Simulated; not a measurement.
**Single-point calculation of CH$_{6}$ClSSi (charge −1)**

System: CH$_{6}$ClSSi, charge −1.
Method: RKS PBE0-D4/def2-TZVPPD.

The geometry is the product side of a reaction. The reaction was set up to form C2–S4 and to break Cl1–C2 (atoms counted from 1 in the order of the input); sticks are drawn by distance alone. The geometry comes from this level: PBE0-D4/def2-TZVPD.

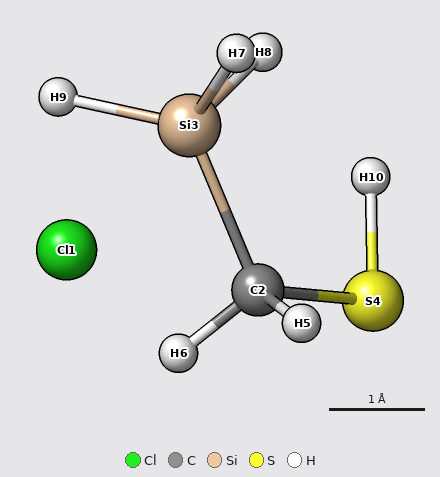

Figure 1. The structure as given in the input (ball-and-stick view, seen at a tilt; atoms are numbered from 1 in the order of the input). Bond lengths as drawn: C–H 1.09 Å, C–S 1.82 Å, C–Si 1.91 Å, H–S 1.35 Å and H–Si 1.49 to 1.55 Å.

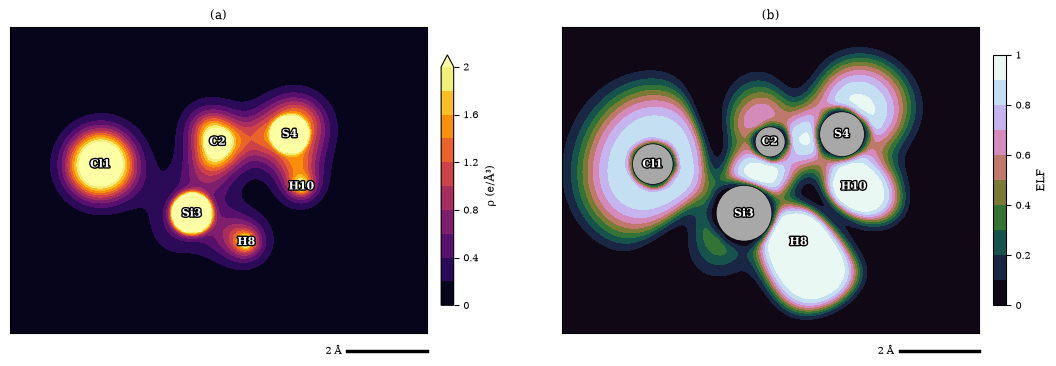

Figure 2. (a) total electron density; (b) electron localisation function on the plane of atoms C2, S4 and H10. Grey discs, where drawn, cover atomic cores. Si–Cl (2.60 Å): ρ is about 0.32 e/Å³ halfway, with its minimum of 0.25 e/Å³ about 1.0 Å from Si; the ELF peaks at about 0.85 between the atoms, which marks a shared but strongly polarised pair.

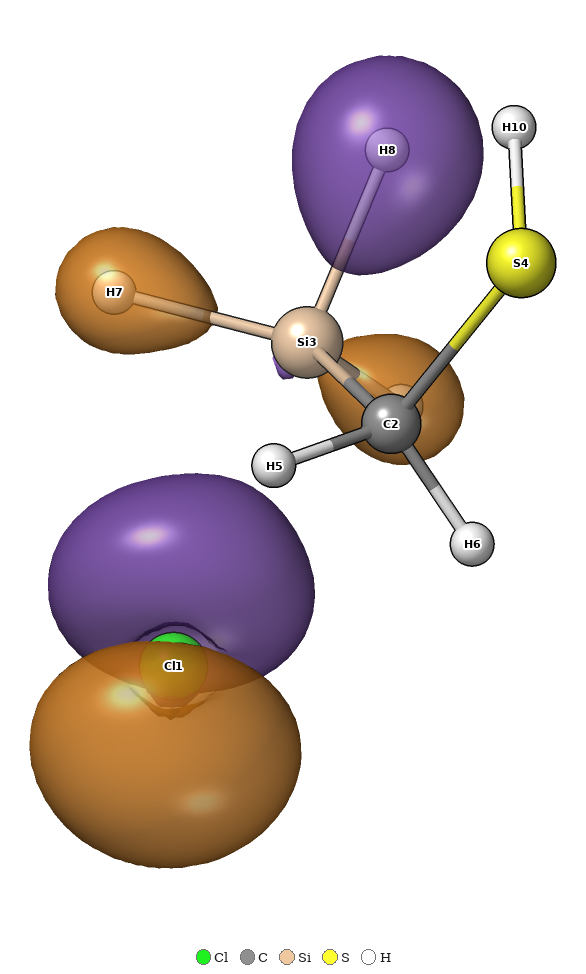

Figure 3. One frontier orbital at ±0.15 Å⁻³ᐟ² (orange and purple are the two phases), seen at an oblique angle. The HOMO, at −2.54 eV.

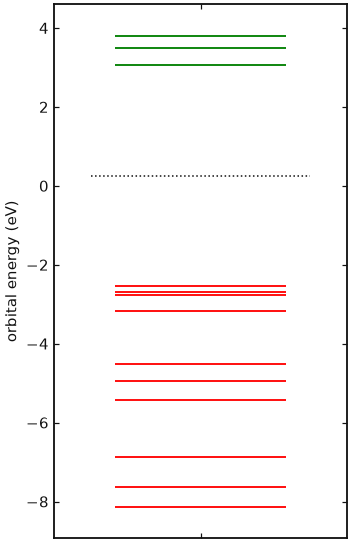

Figure 4. Orbital energies near the frontier; the dotted line parts filled from empty levels, and levels within 0.02 eV of each other stand side by side. Highest filled −2.54 eV, lowest empty 3.07 eV, 5.61 eV apart.

The input that produced these results follows, with the program's output.

Input file
```yaml
crystal:
  periodic: [false, false, false]
  atoms:
    - {symbol: Cl, position_ang: [-0.700575, -1.010488, -2.465103]}
    - {symbol: C, position_ang: [-0.851435, -0.217450, 0.423092]}
    - {symbol: Si, position_ang: [0.723865, 0.113657, -0.600193]}
    - {symbol: S, position_ang: [-0.806966, 0.314492, 2.158325]}
    - {symbol: H, position_ang: [-1.679581, 0.277999, -0.083454]}
    - {symbol: H, position_ang: [-1.048804, -1.288511, 0.380309]}
    - {symbol: H, position_ang: [0.721230, 1.242939, -1.567573]}
    - {symbol: H, position_ang: [1.563228, 0.781192, 0.515756]}
    - {symbol: H, position_ang: [1.633297, -1.024689, -0.897300]}
    - {symbol: H, position_ang: [0.445741, 0.810758, 2.136142]}
basis:
  gaussian: {orbitals: "def2-TZVPPD.json"}
total_charge: -1
hamiltonian: {xc: pbe0, dispersion: d4}
output: {orbitals: {seedname: orbitals}}
```

Command:
```bash
dft run in.yaml --threads 8 --pin off --events-out ev --progress --plain --max-ram 19148MiB
```

The program's output
```
Functional definition: PBE0
  name "PBE0"
  cite "Adamo & Barone, J. Chem. Phys. 110, 6158 (1999) doi:10.1063/1.478522"
  cite "Perdew, Burke & Ernzerhof, Phys. Rev. Lett. 77, 3865 (1996) doi:10.1103/PhysRevLett.77.3865"
  parent pbe
  parameter a = 0.25
  parameter kappa = 0.804
  parameter beta = 0.06672455060314922
  exchange = (1 - a)*pbe_x(kappa = kappa, mu = beta*pi^2/3) + a*exact_x
  correlation = pbe_c(beta = beta)
1540 factors; their error is unknown
mean field evaluation 1: about -32359.8583 eV, gradient 2.7e1 eV
mean field evaluation 2: about -32359.3044 eV, gradient 3.0e1 eV
mean field evaluation 4: about -32361.5271 eV, gradient 1.2e0 eV
mean field evaluation 8: about -32361.6027 eV, gradient 4.5e-2 eV
mean field -32361.60270652 eV, -1189.2669639825 hartree, gradient 3.8e-5 eV, S^2 0.000000; 0 other end points of the search recorded, 0 dependent functions left out
reference -32361.60276024 eV, -1189.2669659567 hartree; 30, 30 occupied and 259, 259 virtual orbitals, 1540 factors
Total energy: -32361.84416491 eV, -1189.2758374145 hartree
```

Results in brief

- outcome: converged
- total energy: −32361.8442 eV
- mean-field energy: −32361.6028 eV
- dispersion energy: −0.2414 eV
- SCF solution under orbital rotations: stable
- HOMO: −2.54 eV
- LUMO: 3.07 eV
- hardware: 8 threads of Arm Neoverse V2, 23 GiB of memory available, shared host
- wall time: 2.4 s (CPU time 16 s)
- peak memory: 0.9 GiB
